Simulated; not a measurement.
# H_i (bond centre, by N) (−1) in a 120-atom cell of Be3N2 (P6_3/mmc)

Wanted: the geometry of H_i (bond centre, by N) at charge −1 in Be3N2 (P6_3/mmc), and the states that it brings. We take a cell of 120 host atoms with 1 H put in.

Method: plane-wave PAW DFT, PBEsol; relaxation and single points of a defect supercell at fixed charge in a uniform background.

### 1. Starting point

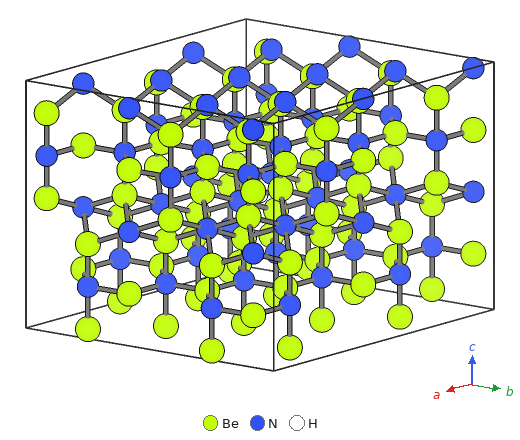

The starting structure, seen from a free direction (beryllium green, nitrogen blue, hydrogen white). Some periodic images of atoms are drawn too.

The cell holds 121 atoms: 72 Be, 48 N and 1 H. Its edges and angles: a = 9.829 Å, b = 9.829 Å, c = 9.710 Å, α = 90.0°, β = 90.0°, γ = 120.0°. It derives from Be3N2 (space group P6_3/mmc). Nearest the centre at fractional (0.500, 0.583, 0.539): H121 at 0.00 Å, Be94 at 0.90 Å, N112 at 0.90 Å, Be42 at 1.82 Å, Be101 at 1.82 Å, Be95 at 2.20 Å, Be6 at 2.20 Å, N54 at 2.20 Å. The cell carries charge −1.

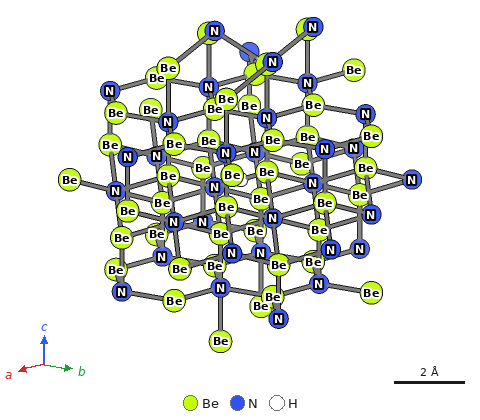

The atoms within 5 Å of the centre.

Screening for the image-charge correction: ε∞ = (4.54, 4.54, 5.47), ε0 = (11.71, 11.71, 32.82), from a response run on this crystal (DFPT, PBEsol) at that run's own cell.

The cell's shortest repeat is 9.7 Å.

### 2. Relaxing the atoms, PBEsol

Each atom starts 0.05 Å or so off its site in a random direction: a symmetric start keeps its symmetry, and would miss off-centre moves and Jahn–Teller distortions. Forces are taken at one point at (¼, ¼, ¼). The cell holds 1 electron more than the neutral one, with a uniform background that keeps it neutral on the whole.

File qm1.relax/input.yaml:

```yaml
crystal:
  lattice:
    - [4.25594168, 2.45716908, 0.0]
    - [-4.25594168, 2.45716908, 0.0]
    - [0.0, 0.0, 9.71005664]
  atoms:
    - { symbol: Be, position: [0.0, 0.66666667, 0.07824696] }
    - { symbol: Be, position: [0.33333333, 0.33333333, 0.07824696] }
    - { symbol: Be, position: [0.66666667, 0.0, 0.07824696] }
    - { symbol: Be, position: [0.0, 0.33333333, 0.57824696] }
    - { symbol: Be, position: [0.33333333, 0.0, 0.57824696] }
    - { symbol: Be, position: [0.66666667, 0.66666667, 0.57824696] }
    - { symbol: Be, position: [0.0, 0.33333333, 0.92175304] }
    - { symbol: Be, position: [0.33333333, 0.0, 0.92175304] }
    - { symbol: Be, position: [0.66666667, 0.66666667, 0.92175304] }
    - { symbol: Be, position: [0.0, 0.66666667, 0.42175304] }
    - { symbol: Be, position: [0.33333333, 0.33333333, 0.42175304] }
    - { symbol: Be, position: [0.66666667, 0.0, 0.42175304] }
    - { symbol: Be, position: [0.0, 0.0, 0.25] }
    - { symbol: Be, position: [0.33333333, 0.66666667, 0.25] }
    - { symbol: Be, position: [0.66666667, 0.33333333, 0.25] }
    - { symbol: Be, position: [0.0, 0.0, 0.75] }
    - { symbol: Be, position: [0.33333333, 0.66666667, 0.75] }
    - { symbol: Be, position: [0.66666667, 0.33333333, 0.75] }
    - { symbol: "N", position: [0.0, 0.0, 0.0] }
    - { symbol: "N", position: [0.33333333, 0.66666667, 0.0] }
    - { symbol: "N", position: [0.66666667, 0.33333333, 0.0] }
    - { symbol: "N", position: [0.0, 0.0, 0.5] }
    - { symbol: "N", position: [0.33333333, 0.66666667, 0.5] }
    - { symbol: "N", position: [0.66666667, 0.33333333, 0.5] }
    - { symbol: "N", position: [0.0, 0.66666667, 0.25] }
    - { symbol: "N", position: [0.33333333, 0.33333333, 0.25] }
    - { symbol: "N", position: [0.66666667, 0.0, 0.25] }
    - { symbol: "N", position: [0.0, 0.33333333, 0.75] }
    - { symbol: "N", position: [0.33333333, 0.0, 0.75] }
    - { symbol: "N", position: [0.66666667, 0.66666667, 0.75] }
  supercell: [2, 2, 1]
  defects:
    - { interstitial: { symbol: H, position: [0.5, 0.583333, 0.539243] } }
total_charge: -1
basis:
  ecutwfc: 420
  xc_grid: 2
hamiltonian:
  xc: pbesol
kpoints:
  mp_grid: { grid: [1, 1, 1], shift: [0.25, 0.25, 0.25] }
scf:
  occupations: { method: fixed }
  max_iter: 60
output:
  forces: true
  charged_corrections:
    epsilon: [4.54, 4.54, 5.47]
    static_epsilon: [11.71, 11.71, 32.82]
relax:
  f_tol: 0.02
  max_steps: 80
  random_displacement: { amplitude: 0.05, seed: 6304 }
checkpoint:
  write: "../qm1.relax.run"
  compress: false
  write_wavefunctions: true
  write_every: 100000
```

Run with:

```console
dft run input.yaml --threads 4 --pin off --max-ram 7536MiB --backend cpu --events-out ev --progress --plain --runs-dir out
```

Numbers of over 12 decimals in the logs are rounded to 6 here.

Output:

```text
[... repeated set-up lines and file paths are left out, and long positions are rounded to six places ...]
Engine: dft, aarch64-unknown-linux-gnu
Pseudopotentials: kind: paw
Pseudopotential: Be, paw, valence charge 2, recommended cutoff 420 eV (normal), Be.paw
Pseudopotential: N, paw, valence charge 5, recommended cutoff 420 eV (normal), N.paw
Pseudopotential: H, paw, valence charge 1, recommended cutoff 420 eV (normal), H.paw
Functional definition: PBEsol
  exchange = pbesol_x
  correlation = pbesol_c
Crystal: 121 atoms, lattice volume = 812.349 Å³
Basis set: ecut = 420 eV, 15933 PW (Γ), exchange–correlation on 144×144×144 points (8 copies of the dense FFT grid, shifted against one another)
Bands: 314, of which v1, the nominal top of the filled ones, is band 193 counted from 1 (192 counted from 0)
Symmetry: 1 space group operations
k-points: 1
Non-local potential: Be, projectors of the file, l = 0: 2, l = 1: 2, l = 2: 1
Non-local potential: N, projectors of the file, l = 0: 2, l = 1: 2, l = 2: 1
Non-local potential: H, projectors of the file, l = 0: 2, l = 1: 1
PAW form: soft (Blöchl's): semilocal exchange-correlation on the pseudo side does not see the compensation charge
PAW frozen core: Be, regenerated for the run's functional, and the local potential with it (the file was generated under x = pbe(κ = 0.804, μ = 0.219515), c = pbe(β = 0.066725))
PAW frozen core: N, regenerated for the run's functional, and the local potential with it (the file was generated under x = pbe(κ = 0.804, μ = 0.219515), c = pbe(β = 0.066725))
PAW one-centre angular grid: Be, 110 points (default); XC on 64 Gauss nodes
PAW one-centre angular grid: N, 110 points (default); XC on 64 Gauss nodes
PAW one-centre angular grid: H, 110 points (default); XC on 64 Gauss nodes
Initial density: superposition of atomic densities (neutral atoms scaled as one to the charged cell's electrons: chi_scale 0, normalization atom), corrected by the library's trained network
Initial wavefunctions: pseudopotential atomic-orbital guess
Functional: x = pbesol(κ = 0.804, μ = 0.123457), c = pbesol(β = 0.046)
SCF iter   1: F=—  HF=-24798.823588 eV  |F-HF|=—  |Δ(HF+E_count)|=         —  Δρ=1.52e-2  dr2=1.97e0  ethr=1.77e-3  ⟨swp⟩=6.0  Hψ=1327  notcnv=0  defer=119
preconditioner: auto → Resta (q_TF=auto, 2.410 Å⁻¹)  ε∞=3.7  [insulator: Δε(μ)=0.096 eV  Ē_g=15.449 eV  n_scr=198 (ndim 8)  ℏωp=25.6 eV  f_vac=0.000  ε∞_Penn≈3.7]
SCF iter   2: F=—  HF=-24798.258999 eV  |F-HF|=—  |Δ(HF+E_count)|=   5.65e-1  Δρ=3.67e-3  dr2=1.17e-1  ethr=5.11e-4  ⟨swp⟩=2.0  Hψ=517  notcnv=0  defer=119
SCF iter   3: F=—  HF=-24798.236417 eV  |F-HF|=—  |Δ(HF+E_count)|=   2.26e-2  Δρ=1.83e-3  dr2=2.65e-2  ethr=3.02e-5  ⟨swp⟩=2.0  Hψ=397  notcnv=0  defer=119
SCF iter   4: F=—  HF=-24798.233771 eV  |F-HF|=—  |Δ(HF+E_count)|=   2.65e-3  Δρ=1.30e-3  dr2=2.65e-2  ethr=6.85e-6  ⟨swp⟩=3.0  Hψ=400  notcnv=0  defer=119
SCF iter   5: F=—  HF=-24798.230651 eV  |F-HF|=—  |Δ(HF+E_count)|=   3.12e-3  Δρ=2.65e-4  dr2=8.06e-4  ethr=6.85e-6  ⟨swp⟩=3.0  Hψ=398  notcnv=0  defer=119
SCF iter   6: F=—  HF=-24798.230402 eV  |F-HF|=—  |Δ(HF+E_count)|=   2.49e-4  Δρ=9.61e-5  dr2=6.98e-5  ethr=2.09e-7  ⟨swp⟩=2.0  Hψ=459  notcnv=0  defer=119
SCF iter   7: F=-24798.230396 eV  HF=-24798.230400 eV  |F-HF|=4.12e-6  |Δ(HF+E_count)|=   2.10e-6  Δρ=2.76e-5  dr2=8.07e-6  ethr=2.59e-9  ⟨swp⟩=5.0  Hψ=881  notcnv=0
SCF 1 converged in 7 iterations: F = -24798.230396 eV  dr2 = 8.07e-6
  greatest PAW one-centre occupation: 0.814 electrons in one spin orbital (limit 2), on the N atom at site 111 (counted from 0), in its partial waves of l = 0
relax step   1: F+E_penalty+E_count = -24798.23039563 eV  Δ(F+E_penalty+E_count) = +0.000e0 eV  max|allowed force component| = 1.268e1 eV/Å  Δτ_max = 0.0000 Å  (7 SCF iters, dr2 threshold 1.00e-5 eV, accepted)
[... the SCF cycles and remarks between the steps are left out from here to the last step ...]
relax step   2: F+E_penalty+E_count = -24802.67661144 eV  Δ(F+E_penalty+E_count) = -4.446e0 eV  max|allowed force component| = 7.769e0 eV/Å  Δτ_max = 0.1422 Å  (6 SCF iters, dr2 threshold 1.00e-4 eV, accepted)
relax step   3: F+E_penalty+E_count = -24805.34467105 eV  Δ(F+E_penalty+E_count) = -2.668e0 eV  max|allowed force component| = 3.031e0 eV/Å  Δτ_max = 0.1948 Å  (6 SCF iters, dr2 threshold 1.00e-4 eV, accepted)
relax step   4: F+E_penalty+E_count = -24806.30355498 eV  Δ(F+E_penalty+E_count) = -9.589e-1 eV  max|allowed force component| = 9.663e-1 eV/Å  Δτ_max = 0.1935 Å  (6 SCF iters, dr2 threshold 1.00e-4 eV, accepted)
relax step   5: F+E_penalty+E_count = -24806.74921937 eV  Δ(F+E_penalty+E_count) = -4.457e-1 eV  max|allowed force component| = 1.716e0 eV/Å  Δτ_max = 0.2000 Å  (6 SCF iters, dr2 threshold 9.49e-5 eV, accepted)
relax step   6: F+E_penalty+E_count = -24807.53529030 eV  Δ(F+E_penalty+E_count) = -7.861e-1 eV  max|allowed force component| = 2.457e0 eV/Å  Δτ_max = 0.1952 Å  (6 SCF iters, dr2 threshold 1.00e-4 eV, accepted)
relax step   7: F+E_penalty+E_count = -24808.38399687 eV  Δ(F+E_penalty+E_count) = -8.487e-1 eV  max|allowed force component| = 1.538e0 eV/Å  Δτ_max = 0.1948 Å  (5 SCF iters, dr2 threshold 1.00e-4 eV, accepted)
relax step   8: F+E_penalty+E_count = -24808.78637790 eV  Δ(F+E_penalty+E_count) = -4.024e-1 eV  max|allowed force component| = 8.622e-1 eV/Å  Δτ_max = 0.2000 Å  (5 SCF iters, dr2 threshold 1.00e-4 eV, accepted)
relax step   9: F+E_penalty+E_count = -24808.99486607 eV  Δ(F+E_penalty+E_count) = -2.085e-1 eV  max|allowed force component| = 3.914e-1 eV/Å  Δτ_max = 0.2000 Å  (5 SCF iters, dr2 threshold 1.00e-4 eV, accepted)
relax step  10: F+E_penalty+E_count = -24809.12229346 eV  Δ(F+E_penalty+E_count) = -1.274e-1 eV  max|allowed force component| = 4.830e-1 eV/Å  Δτ_max = 0.2000 Å  (5 SCF iters, dr2 threshold 3.16e-5 eV, accepted)
relax step  11: F+E_penalty+E_count = -24809.24626130 eV  Δ(F+E_penalty+E_count) = -1.240e-1 eV  max|allowed force component| = 3.618e-1 eV/Å  Δτ_max = 0.1949 Å  (5 SCF iters, dr2 threshold 4.81e-5 eV, accepted)
relax step  12: F+E_penalty+E_count = -24809.37387645 eV  Δ(F+E_penalty+E_count) = -1.276e-1 eV  max|allowed force component| = 2.467e-1 eV/Å  Δτ_max = 0.2000 Å  (5 SCF iters, dr2 threshold 7.34e-5 eV, accepted)
relax step  13: F+E_penalty+E_count = -24809.51395537 eV  Δ(F+E_penalty+E_count) = -1.401e-1 eV  max|allowed force component| = 3.643e-1 eV/Å  Δτ_max = 0.1953 Å  (5 SCF iters, dr2 threshold 2.83e-5 eV, accepted)
relax step  14: F+E_penalty+E_count = -24809.73666306 eV  Δ(F+E_penalty+E_count) = -2.227e-1 eV  max|allowed force component| = 4.537e-1 eV/Å  Δτ_max = 0.1953 Å  (5 SCF iters, dr2 threshold 6.17e-5 eV, accepted)
relax step  15: F+E_penalty+E_count = -24809.99168465 eV  Δ(F+E_penalty+E_count) = -2.550e-1 eV  max|allowed force component| = 3.064e-1 eV/Å  Δτ_max = 0.2000 Å  (5 SCF iters, dr2 threshold 1.00e-4 eV, accepted)
relax step  16: F+E_penalty+E_count = -24810.01906645 eV  Δ(F+E_penalty+E_count) = -2.738e-2 eV  max|allowed force component| = 9.823e-2 eV/Å  Δτ_max = 0.0758 Å  (5 SCF iters, dr2 threshold 4.28e-5 eV, accepted)
relax step  17: F+E_penalty+E_count = -24810.02071215 eV  Δ(F+E_penalty+E_count) = -1.646e-3 eV  max|allowed force component| = 2.455e-2 eV/Å  Δτ_max = 0.0186 Å  (5 SCF iters, dr2 threshold 9.92e-7 eV, accepted)
SCF iter   1: F=—  HF=-24810.021004 eV  |F-HF|=—  |Δ(HF+E_count)|=         —  Δρ=2.23e-4  dr2=4.94e-4  ethr=1.46e-6  ⟨swp⟩=5.0  Hψ=584  notcnv=0  defer=119
SCF iter   2: F=—  HF=-24810.020895 eV  |F-HF|=—  |Δ(HF+E_count)|=   1.09e-4  Δρ=1.21e-4  dr2=1.29e-4  ethr=1.28e-7  ⟨swp⟩=2.0  Hψ=323  notcnv=0  defer=119
SCF iter   3: F=—  HF=-24810.020835 eV  |F-HF|=—  |Δ(HF+E_count)|=   5.95e-5  Δρ=4.15e-5  dr2=1.65e-5  ethr=3.33e-8  ⟨swp⟩=2.0  Hψ=346  notcnv=0  defer=113
SCF iter   4: F=—  HF=-24810.021192 eV  |F-HF|=—  |Δ(HF+E_count)|=   3.57e-4  Δρ=9.75e-6  dr2=6.91e-7  ethr=4.27e-9  ⟨swp⟩=2.0  Hψ=389  notcnv=0  defer=113
SCF iter   5: F=-24810.021192 eV  HF=-24810.021192 eV  |F-HF|=3.39e-8  |Δ(HF+E_count)|=   1.23e-7  Δρ=2.81e-6  dr2=5.47e-8  ethr=2.59e-11  ⟨swp⟩=4.0  Hψ=833  notcnv=0
SCF 18 converged in 5 iterations: F = -24810.021192 eV  dr2 = 5.47e-8
relax step  18: F+E_penalty+E_count = -24810.02119201 eV  Δ(F+E_penalty+E_count) = -4.799e-4 eV  max|allowed force component| = 7.919e-3 eV/Å  Δτ_max = 0.0062 Å  (5 SCF iters, accepted)
NSCF: frozen V_eff on 1 k-points
the band table was solved once a step of the walk had ended and its energy, with any forces and stress, was formed, with the checks that follow a solve (1656 applications of the Hamiltonian). They found nothing against the state; [...]
SCF converged after 5 iterations
Free energy (F): -24810.021192 eV
Harris-Foulkes:  -24810.021192 eV  (|F-HF|=3.39e-8)
Internal energy: -24810.021192 eV  (E = F + TS)
E sigma→0 (E₀):  -24810.021192 eV
Fermi energy:    8.370981 eV
--- Per-component energies (eV) ---
  E_band       = 690.794901
  E_kinetic    = 8015.448977
  E_local      = -9722.790977  (includes V_loc(G=0)·N_el)
  E_nonlocal   = 2525.185541
  E_hartree    = 3091.267541
  E_xc         = -4359.982235
  E_vxc        = -5265.388499  (∫ρ·V_xc dr)
  E_paw        = -10023.147467  (= ΣΔE_a)
  E_vpaw       = -1044.203520  (= ΣTr[D̂ρ^β])
  E_aug_tail   = 0.003104  (compensation charges beyond the density's cutoff)
  E_ewald      = -14338.040676
  E_core_change = 2.034999  (= ΣΔE_core)
  E_smearing   = -0.000000  (= −TS)
  E_closure    = -0.000000  (closes the sum)
  E_deformation_potential = -18.724375  (in the stress; not in F)
  Σ components = -24810.021192   (vs F -24810.021192, Δ=0.00e0)
--- Forces (eV/Å), atoms counted from 1 ---
  atom   1  Be     0.00033108    -0.00011131    -0.00446722
  atom   2  Be     0.00042916     0.00074383    -0.00534352
  [... 3 atoms left out ...]
  atom   6  Be    -0.00350878     0.00127708     0.00607720
  [... 35 atoms left out ...]
  atom  42  Be    -0.00042848    -0.00161610    -0.00446035
  [... 11 atoms left out ...]
  atom  54  N     -0.00153469     0.00140063     0.00080049
  [... 39 atoms left out ...]
  atom  94  Be    -0.00252770    -0.00264318     0.00429337
  atom  95  Be     0.00011531     0.00051418     0.00505291
  [... 5 atoms left out ...]
  atom 101  Be     0.00219164    -0.00031874    -0.00665459
  [... 4 atoms left out ...]
  atom 106  Be     0.00290088     0.00031287     0.00237525
  [... 5 atoms left out ...]
  atom 112  N      0.00245439     0.00170754     0.00192855
  atom 113  N      0.00044565     0.00031606    -0.00130429
  [... 7 atoms left out ...]
  atom 121  H      0.00102922     0.00010340    -0.00171022
  max |Σ_I F_I| component: 1.16e-4 eV/Å
--- Charged-cell corrections in eV (Makov–Payne, q = -1.000 e, ε = [11.710, 11.710, 32.820]) ---
  F (periodic)     = -24810.021192  (uncorrected; the corrections below are reported, never added to it)
  E_corr1          = +0.124288  (monopole, q²α_M/2ε̄L, of the cell on which ε is isotropic)
  F Makov-Payne    = -24809.896904  (F + E_corr1; no measured alignment; for a localised charge, not one spread in a band: unchecked)
  no potential alignment in this run, which stands beside a crystal: run the host's input off dft write-host-input, and read the two finished runs by dft place-levels (neither reads a slab, a wire or a sheet, whose cell leaves a vacuum)
--- Band table (eV) ---
  k-point 0: bands = ["-8.2065", "-7.9273", "-7.9153", "-7.8651", [... 306 left out ...] "19.6067", "19.6236", "19.6366", "19.6689"]
--- Relaxed structure (18 steps of the walk, 18 accepted, 0 SCFs on fresh bases) ---
  F+E_penalty+E_count = -24810.02119201 eV   max|allowed force component| = 7.919e-3 eV/Å
  atoms:
    - { symbol: Be, position: [0.000847, 0.330664, 0.078132] }
    - { symbol: Be, position: [0.164559, 0.166908, 0.078126] }
    [... 3 atoms left out ...]
    - { symbol: Be, position: [0.334826, 0.364877, 0.586381] }
    [... 35 atoms left out ...]
    - { symbol: Be, position: [0.335129, 0.501214, 0.413085] }
    [... 11 atoms left out ...]
    - { symbol: N, position: [0.334745, 0.671583, 0.483573] }
    [... 39 atoms left out ...]
    - { symbol: Be, position: [0.471507, 0.637552, 0.586452] }
    - { symbol: Be, position: [0.663925, 0.500859, 0.574039] }
    [... 5 atoms left out ...]
    - { symbol: Be, position: [0.667983, 0.673807, 0.421603] }
    [... 4 atoms left out ...]
    - { symbol: Be, position: [0.501806, 0.500837, 0.774282] }
    [... 5 atoms left out ...]
    - { symbol: N, position: [0.505508, 0.500817, 0.483542] }
    - { symbol: N, position: [0.673109, 0.839190, 0.501331] }
    [... 7 atoms left out ...]
    - { symbol: H, position: [0.335053, 0.501103, 0.629491] }
```

Elapsed: 2.8 min, on 4 threads of Arm Neoverse V2, shared host; peak memory 1.7 GiB; 11 min of CPU time.

The steps of the relaxation:

```csv
step,energy less that of the first step (eV),largest force component (eV/Å)
1,0.0000,12.6828
2,-4.4462,7.7695
3,-7.1143,3.0309
4,-8.0732,0.9663
5,-8.5188,1.7161
6,-9.3049,2.4567
7,-10.1536,1.5379
8,-10.5560,0.8622
9,-10.7645,0.3914
10,-10.8919,0.4830
11,-11.0159,0.3618
12,-11.1435,0.2467
13,-11.2836,0.3643
14,-11.5063,0.4537
15,-11.7613,0.3064
16,-11.7887,0.0982
17,-11.7903,0.0245
18,-11.7908,0.0079
```

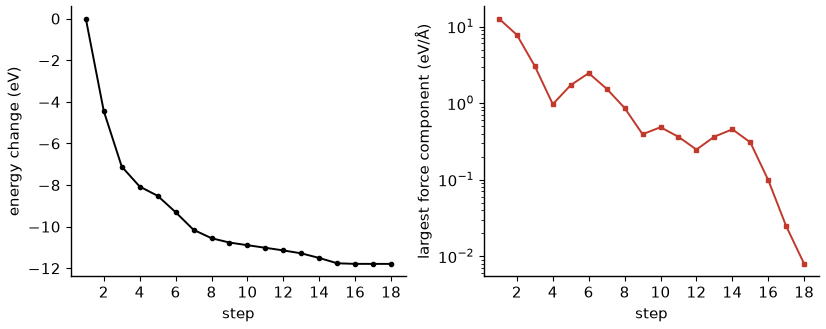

Energy and largest force along the relaxation.

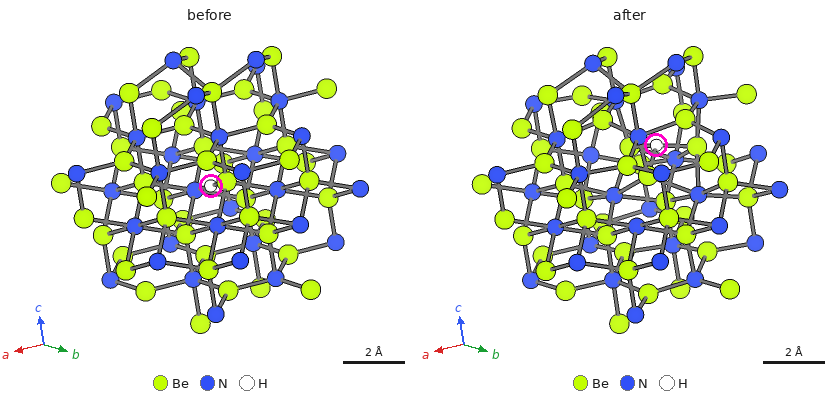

Before and after: the atoms that start within 5 Å of the centre. H121, which moves most, is ringed if it is among them.

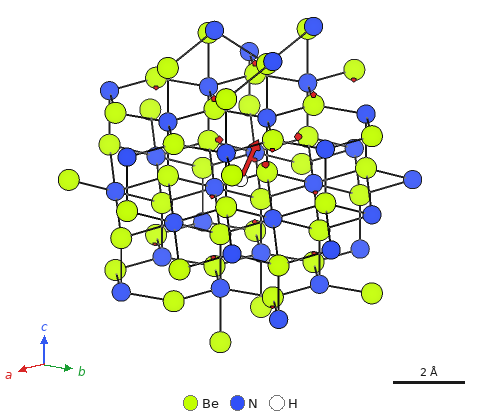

Displacements in the relaxation from the typed sites near the centre, scaled, the mean shift taken out; the longest in the cell stands for 1.66 Å.

The atoms that moved most (Å, from the sites as typed, ahead of the random displacement, the mean shift of all atoms taken out):

```csv
atom,dx,dy,dz,length
H121,-0.703,-1.216,0.879,1.657
Be35,0.267,0.161,0.082,0.323
Be6,-0.255,0.161,0.082,0.313
Be94,0.006,-0.284,0.083,0.296
Be106,0.009,0.012,0.239,0.239
Be48,0.003,0.012,0.239,0.239
Be17,0.006,0.006,0.238,0.238
Be46,0.009,0.011,-0.165,0.165
```

The largest force component ends at 0.0079 eV/Å, within the tolerance of 0.02 eV/Å. The energy fell by 11.79 eV, counted from the randomly displaced start.

Neighbours of H121 at the end:

```csv
atom,distance (Å)
Be35,1.401
Be6,1.402
Be94,1.405
N118,2.068
N30,2.070
N59,2.071
Be42,2.101
Be106,2.160
Be48,2.161
Be17,2.164
N112,2.195
N54,2.196
N23,2.198
```

(Part 1 of 2 ends here.)

[Logs are printed without paths, hosts, clocks, repeated set-up lines and the standing remarks that a program may print on its own settings, such as how far it seeks lower states.]

[Hosts, paths, dates, database ids (printed as entryN), source tags and the programs' standing remarks are cut or masked in the printed files.]

[A defect's name tells the site on which it was built; relaxed atoms can leave that site.]

[For some hosts the program warned that the k-mesh of the response run may be too coarse for force constants and the static dielectric constant; such warnings are not shown here.]
